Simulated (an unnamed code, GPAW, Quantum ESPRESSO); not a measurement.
# Simulated XPS, UPS and emission spectra of Al2Cu, part 2 of 7

What would valence photoemission of Al2Cu look like, and what sets its shape?

unnamed code, Quantum ESPRESSO 7.5 and GPAW 26.7.0; DFT, LDA, plane-wave PAW, default files, scalar-relativistic (the session's first sound run).

So far. Step 2 (The base run): At this lattice the functional leaves a pressure of -6.5 GPa, which narrows the bands against the functional's own equilibrium. At the Fermi level the DOS is 2.02 states/eV a cell, and on the broadened curves Al 3p holds 59 % of the total there.

## (3) With PBEsol

This step: DFT, PBEsol, plane-wave PAW, default files, scalar-relativistic (unnamed code).

The run is repeated with PBEsol on the same cell, to see how much the levels hang on the functional.

Contents of input.yaml:

```yaml
crystal:
  lattice:
    - [-3.0335, 3.0335, 2.4385]
    - [3.0335, -3.0335, 2.4385]
    - [3.0335, 3.0335, -2.4385]
  atoms:
    - { symbol: Cu, position: [0.25, 0.25, 0.0] }
    - { symbol: Cu, position: [0.75, 0.75, 0.0] }
    - { symbol: Al, position: [0.3419, 0.1581, 0.5] }
    - { symbol: Al, position: [0.8419, 0.3419, 0.1838] }
    - { symbol: Al, position: [0.6581, 0.8419, 0.5] }
    - { symbol: Al, position: [0.1581, 0.6581, 0.8162] }
kpoints:
  mp_grid: { grid: [10, 10, 10] }
  band_path:
    path:
      - [[0.0, 0.0, 0.0], [0.0, 0.0, 0.5], [-0.5, 0.5, 0.5], [0.0, 0.0, 0.0], [0.411546, 0.411546, -0.411546]]
      - [[-0.411546, 0.588454, 0.411546], [-0.5, 0.5, 0.5]]
      - [[0.0, 0.0, 0.5], [0.25, 0.25, 0.25], [0.0, 0.5, 0.0], [0.0, 0.0, 0.0]]
    npoints: 11
scf:
  occupations: { method: fermi_dirac, width: 0.05 }
  n_extra_bands: 16
hamiltonian:
  xc: pbesol
  pseudopotentials: { kind: paw }
output:
  forces: true
  stress: true
  dos:
    projected: true
    de: 0.05
    e_range: [-36, 12]
    nscf_kmesh: { grid: [16, 16, 16] }
  fatbands: true
```

Started as:

```console
$ dft run input.yaml --threads 4 --pin off --max-ram 12288MiB --backend cpu --events-out ev --progress --plain --runs-dir out
```

Numbers of over 12 decimals in the logs are rounded to 6 here.

Output:

```text
[...]
Crystal: 6 atoms, lattice volume = 89.758 Å³
Basis set: ecut = 420 eV, 1729 PW (Γ), exchange–correlation on 72×72×72 points (8 copies of the dense FFT grid, shifted against one another)
Bands: 41, of which v1, the nominal top of the filled ones, is band 25 counted from 1 (24 counted from 0)
Symmetry: 16 space group operations
[...]
k-points: 102 of 1000
[...]
SCF iter   1: F=—  HF=-15276.768911 eV  |F-HF|=—  |Δ(HF+E_count)|=         —  Δρ=4.76e-3  dr2=1.27e-2  ethr=1.77e-3  ⟨swp⟩=6.0  Hψ=19080  notcnv=0  defer=524
[...]
SCF iter   6: F=-15276.763355 eV  HF=-15276.763355 eV  |F-HF|=1.25e-8  |Δ(HF+E_count)|=   1.53e-7  Δρ=4.83e-6  dr2=2.04e-8  ethr=2.00e-10  ⟨swp⟩=11.0  Hψ=23535  notcnv=0
SCF 1 converged in 6 iterations: F = -15276.763355 eV  dr2 = 2.04e-8
[...]
NSCF: frozen V_eff on 91 k-points
[...]
SCF converged after 6 iterations
Free energy (F): -15276.763355 eV
[...]
Internal energy: -15276.747403 eV  (E = F + TS)
E sigma→0 (E₀):  -15276.755379 eV
Entropy (-TS):   -0.015952 eV (-2.659 meV/atom)
Fermi energy:    10.199571 eV
[...]
--- Forces (eV/Å), atoms counted from 1 ---
  atom   1  Cu    -0.00000000     0.00000000     0.00000000
  atom   2  Cu    -0.00000000     0.00000000     0.00000000
  atom   3  Al     0.06837123    -0.06837123     0.00000000
  atom   4  Al    -0.06837123    -0.06837123     0.00000000
  atom   5  Al    -0.06837123     0.06837123     0.00000000
  atom   6  Al     0.06837123     0.06837123     0.00000000
  max |Σ_I F_I| component: 2.78e-17 eV/Å
--- Stress (GPa, compression-positive) ---
       -3.524138       0.000000      -0.000000
        0.000000      -3.524138       0.000000
       -0.000000      -0.000000      -3.611389
  P = ⅓ Tr σ = -3.5532 GPa (-35.532 kbar)
--- Band table (eV; the first three rows and the last of 102) ---
  k-point 0: bands = [... 21 lower, 8.2168, 8.8434, 9.0373, 9.0373, 9.4076, 9.8492, 10.2708, 11.6538, ... 12 higher]
  k-point 1: bands = [... 21 lower, 8.6498, 8.6616, 8.7235, 9.1307, 9.5288, 10.1435, 10.7170, 11.8933, ... 12 higher]
  k-point 2: bands = [... 21 lower, 8.2353, 8.2390, 8.8500, 9.3140, 9.4307, 11.3459, 11.6024, 12.5019, ... 12 higher]
  k-point 101: bands = [... 21 lower, 7.0528, 7.0528, 8.4420, 12.7212, 13.1357, 13.1357, 13.5556, 14.2000, ... 12 higher]
```

Elapsed: 11 s, on 4 threads of Intel Xeon Platinum 8488C (Sapphire Rapids), shared host; peak memory 0.87 GiB; 44 s of CPU time.

This step gave:

| Property | Result |
| --- | --- |
| free energy | -15276.7634 eV |
| energy at zero smearing | -15276.7554 eV |
| smearing term TS | 0.01595 eV |
| Fermi energy | 10.20 eV |
| pressure | -3.553 GPa |
| share of occupied states in no projected shell | 0.0101 of the occupied states in the window |
| DOS at the Fermi level | 2.022 states/eV/cell |

The electronic bands at the labelled points (eV, zero at the Fermi level; # counts the bands kept):

| point | #13 | #14 | #15 | #16 | #17 | #18 | #19 | #20 |
| --- | --- | --- | --- | --- | --- | --- | --- | --- |
| Γ | -2.92 | -1.98 | -1.36 | -1.16 | -1.16 | -0.79 | -0.35 | 0.07 |
| X | -2.81 | -2.76 | -1.45 | -1.27 | -0.97 | -0.63 | 0.78 | 1.23 |
| M | -3.28 | -3.15 | -3.15 | -1.76 | 2.52 | 2.93 | 2.93 | 3.35 |
| Γ | -2.92 | -1.98 | -1.36 | -1.16 | -1.16 | -0.79 | -0.35 | 0.07 |
| Z | -3.25 | -3.18 | -3.18 | -1.02 | 1.48 | 1.76 | 1.76 | 2.06 |
| jump to Z0 | -3.25 | -3.18 | -3.18 | -1.02 | 1.48 | 1.76 | 1.76 | 2.06 |
| M | -3.28 | -3.15 | -3.15 | -1.76 | 2.52 | 2.93 | 2.93 | 3.35 |
| jump to X | -2.81 | -2.76 | -1.45 | -1.27 | -0.97 | -0.63 | 0.78 | 1.23 |
| P | -3.68 | -3.68 | 0.40 | 0.40 | 0.76 | 0.76 | 1.86 | 1.86 |
| N | -3.04 | -3.04 | -2.55 | -2.55 | 0.23 | 0.23 | 4.02 | 4.02 |
| Γ | -2.92 | -1.98 | -1.36 | -1.16 | -1.16 | -0.79 | -0.35 | 0.07 |

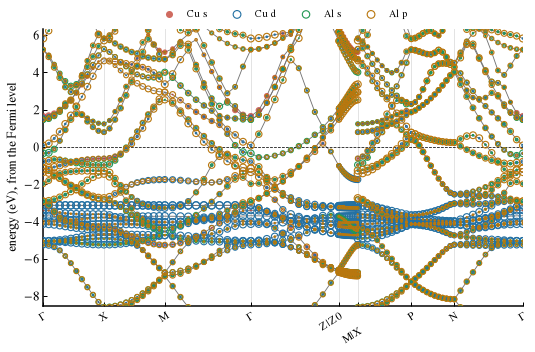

Electronic bands along the path; dots are coloured as in the legend, and their area grows with the weight.

The DOS has structure finer than the step of the table below, so its rows give means over 2 eV, whole bins alone (the curve runs from -12.2 to 9.43 eV). Peaks (eV: height): total -4.0: 21.4, -3.2: 13.0; Cu 3d -4.0: 19.6, -3.2: 11.5; Al 3p -1.8: 1.38, -0.6: 1.57, 2.5: 1.50, 7.7: 2.09; Al 3s -5.2: 0.790, -0.6: 0.609, 2.5: 0.717, 3.5: 0.666; Cu 4s -4.5: 0.281, 2.5: 0.308, 4.5: 0.261, 7.7: 0.335.

* holds the states left over by the projection beside any projected weight of its own. DOS against E, zero at the Fermi level; means over each step; values in states/eV/cell:

| E (eV) | total | Cu 3d | Al 3p | Al 3s | Cu 4s | Cu 4p* |
| --- | --- | --- | --- | --- | --- | --- |
| -10 | 0.467 | 0.00163 | 0.161 | 0.180 | 0.123 | 0.00104 |
| -8 | 1.10 | 0.0354 | 0.557 | 0.349 | 0.156 | 0.00614 |
| -6 | 2.50 | 0.926 | 0.860 | 0.558 | 0.140 | 0.0189 |
| -4 | 9.32 | 7.89 | 0.913 | 0.329 | 0.141 | 0.0489 |
| -2 | 2.43 | 0.718 | 1.21 | 0.373 | 0.0775 | 0.0598 |
| 0 | 2.03 | 0.190 | 1.20 | 0.446 | 0.0799 | 0.109 |
| 2 | 2.28 | 0.115 | 1.15 | 0.533 | 0.218 | 0.259 |
| 4 | 2.60 | 0.0600 | 1.30 | 0.530 | 0.223 | 0.485 |
| 6 | 2.86 | 0.0328 | 1.45 | 0.367 | 0.204 | 0.801 |
| 8 | 2.99 | 0.0182 | 1.45 | 0.162 | 0.220 | 1.13 |

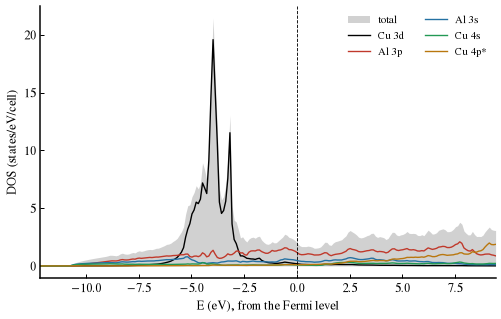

DOS against E.

Side by side:

| quantity | this run | base run | difference |
| --- | --- | --- | --- |
| DOS at the Fermi level (states/eV/cell) | 2.0223 | 2.0243 | -0.00200 |

## (4) A coarser DOS mesh

This step: DFT, LDA, plane-wave PAW, default files, scalar-relativistic (unnamed code).

A coarser mesh is cheaper; this run shows what it does to the DOS. The DOS is also smeared by Gaussians here, in place of tetrahedra.

input.yaml, the sections that differ from step 3:

```yaml
kpoints:
  mp_grid: { grid: [10, 10, 10] }
hamiltonian:
  xc: lda
  pseudopotentials: { kind: paw }
output:
  forces: true
  stress: true
  dos:
    projected: true
    de: 0.05
    e_range: [-36, 12]
    nscf_kmesh: { grid: [6, 6, 6] }
    method: { smearing: { sigma: 0.1, scheme: gaussian } }
# crystal, scf: as in step 3
```

Output:

```text
[...]
Crystal: 6 atoms, lattice volume = 89.758 Å³
Basis set: ecut = 420 eV, 1729 PW (Γ)
Bands: 41, of which v1, the nominal top of the filled ones, is band 25 counted from 1 (24 counted from 0)
Symmetry: 16 space group operations
[...]
k-points: 102 of 1000
[...]
SCF iter   1: F=—  HF=-15163.988588 eV  |F-HF|=—  |Δ(HF+E_count)|=         —  Δρ=5.43e-3  dr2=2.93e-2  ethr=1.77e-3  ⟨swp⟩=5.9  Hψ=18949  notcnv=0  defer=540
[...]
SCF iter   7: F=-15163.975855 eV  HF=-15163.975855 eV  |F-HF|=5.40e-9  |Δ(HF+E_count)|=   5.52e-8  Δρ=4.13e-6  dr2=1.22e-8  ethr=2.00e-10  ⟨swp⟩=11.1  Hψ=21805  notcnv=0
SCF 1 converged in 7 iterations: F = -15163.975855 eV  dr2 = 1.22e-8
[...]
SCF converged after 7 iterations
Free energy (F): -15163.975855 eV
[...]
Internal energy: -15163.959865 eV  (E = F + TS)
E sigma→0 (E₀):  -15163.967860 eV
Entropy (-TS):   -0.015990 eV (-2.665 meV/atom)
Fermi energy:    10.027283 eV
[...]
--- Forces (eV/Å), atoms counted from 1 ---
  atom   1  Cu    -0.00000000     0.00000000     0.00000000
  atom   2  Cu     0.00000000    -0.00000000     0.00000000
  atom   3  Al     0.08994406    -0.08994406    -0.00000000
  atom   4  Al    -0.08994406    -0.08994406    -0.00000000
  atom   5  Al    -0.08994406     0.08994406    -0.00000000
  atom   6  Al     0.08994406     0.08994406    -0.00000000
  max |Σ_I F_I| component: 1.39e-17 eV/Å
--- Stress (GPa, compression-positive) ---
       -6.436678       0.000000      -0.000000
        0.000000      -6.436678      -0.000000
        0.000000       0.000000      -6.497051
  P = ⅓ Tr σ = -6.4568 GPa (-64.568 kbar)
--- Band table (eV; the first three rows and the last of 102) ---
  k-point 0: bands = [... 21 lower, 8.0397, 8.6991, 8.8973, 8.8973, 9.2631, 9.5946, 10.1411, 11.4541, ... 12 higher]
  k-point 1: bands = [... 21 lower, 8.4893, 8.5012, 8.5864, 8.9832, 9.3587, 9.9235, 10.5841, 11.6949, ... 12 higher]
  k-point 2: bands = [... 21 lower, 8.0837, 8.1009, 8.6810, 9.1518, 9.2267, 11.1634, 11.4656, 12.3113, ... 12 higher]
  k-point 101: bands = [... 21 lower, 6.8308, 6.8308, 8.2482, 12.5282, 12.9848, 12.9848, 13.3920, 13.9590, ... 12 higher]
```

It took 3.9 s on 4 threads; peak memory 0.63 GiB.

Numbers from this step:

* free energy: -15163.9759 eV
* energy at zero smearing: -15163.9679 eV
* smearing term TS: 0.01599 eV
* Fermi energy: 10.03 eV
* pressure: -6.457 GPa
* share of occupied states in no projected shell: 0.0096 of the occupied states in the window
* DOS at the Fermi level: 2.446 states/eV/cell

The DOS has structure finer than the step of the table below, so its rows give means over 2 eV, whole bins alone (the curve runs from -12.3 to 9.38 eV). Peaks (eV: height): total -3.9: 18.3, -3.1: 10.6, 6.3: 4.68, 7.4: 5.31; Cu 3d -3.9: 16.6, -3.1: 8.87; Al 3p -0.4: 2.38, 4.1: 2.34, 6.3: 2.90, 7.5: 2.87; Al 3s -7.7: 0.897, -5.2: 1.10, 2.5: 0.927, 4.1: 1.01; Cu 4s 2.2: 0.461, 4.7: 0.356, 5.4: 0.404, 7.5: 0.453.

* holds the states left over by the projection beside any projected weight of its own. The DOS by E, zero at the Fermi level; means over each step; values in states/eV/cell:

| E (eV) | total | Cu 3d | Al 3p | Al 3s | Cu 4s | Cu 4p* |
| --- | --- | --- | --- | --- | --- | --- |
| -10 | 0.395 | 0.00114 | 0.128 | 0.156 | 0.109 | 8.2e-4 |
| -8 | 1.14 | 0.0326 | 0.567 | 0.366 | 0.169 | 0.00595 |
| -6 | 2.36 | 0.837 | 0.820 | 0.553 | 0.133 | 0.0173 |
| -4 | 9.34 | 7.91 | 0.898 | 0.338 | 0.148 | 0.0461 |
| -2 | 2.52 | 0.788 | 1.20 | 0.395 | 0.0792 | 0.0595 |
| 0 | 1.92 | 0.181 | 1.16 | 0.407 | 0.0798 | 0.0966 |
| 2 | 2.35 | 0.121 | 1.20 | 0.582 | 0.214 | 0.233 |
| 4 | 2.60 | 0.0584 | 1.32 | 0.522 | 0.231 | 0.471 |
| 6 | 2.77 | 0.0329 | 1.44 | 0.345 | 0.192 | 0.761 |
| 8 | 3.01 | 0.0189 | 1.52 | 0.169 | 0.237 | 1.07 |

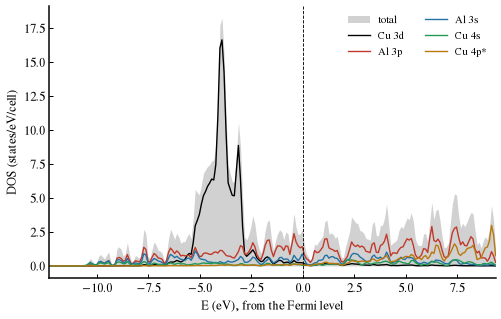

DOS against E.

Maxima picked by a test of local sharpness, so broad peaks and shoulders can be missing; peaks within 0.45 eV of a curve's cut are left out. Valence peaks, by row:

| photon energy (eV) | binding energy (eV) | height (% of the maximum within 13 eV) | main shell | its share (%) |
| --- | --- | --- | --- | --- |
| 21.2 | 3.95 | 100 | Cu 3d | 98.23 |
| 100 | 3.95 | 100 | Cu 3d | 99.09 |
| 900 | 3.95 | 100 | Cu 3d | 98.52 |
| 1487 | 3.95 | 100 | Cu 3d | 97.44 |
| 5950 | 8.75 | 17.38 | Al 3s | 50.25 |
| 5950 | 7.65 | 21.05 | Al 3s | 57.56 |
| 5950 | 3.95 | 100 | Cu 3d | 83.85 |
| 5950 | 1.65 | 22.52 | Al 3s | 50.38 |
| 5950 | 0.4 | 22.93 | Al 3s | 61.93 |

Spectra as before, but with a recipe of its own (widths, and in some runs the light), which changes peak heights and what is resolved: Gaussian 0.35 eV, Lorentzian 0.2 eV plus 0.03 times the binding energy, unpolarised light, analyser at 90°, Fermi edge at 300 K; some photon energies differ too.

The two runs compared:

| quantity | this run | base run | difference |
| --- | --- | --- | --- |
| DOS at the Fermi level (states/eV/cell) | 2.4459 | 2.0243 | 0.422 |

[end of part 2 of 7]

[Logs are printed without paths, hosts, clocks, repeated set-up lines and the standing remarks that a program may print on its own settings, such as how far it seeks lower states.]

[Hosts, paths, dates, database ids (printed as entryN), source tags and the programs' standing remarks are cut or masked in the printed files.]

[Maps of the electrostatic potential energy from the unnamed code leave out the sawtooth potential of an applied field or a dipole correction, so their vacuum need not be flat; work functions include it.]

[Peak lists hold at most the 14 tallest peaks of each spectrum; further lines can be left out.]
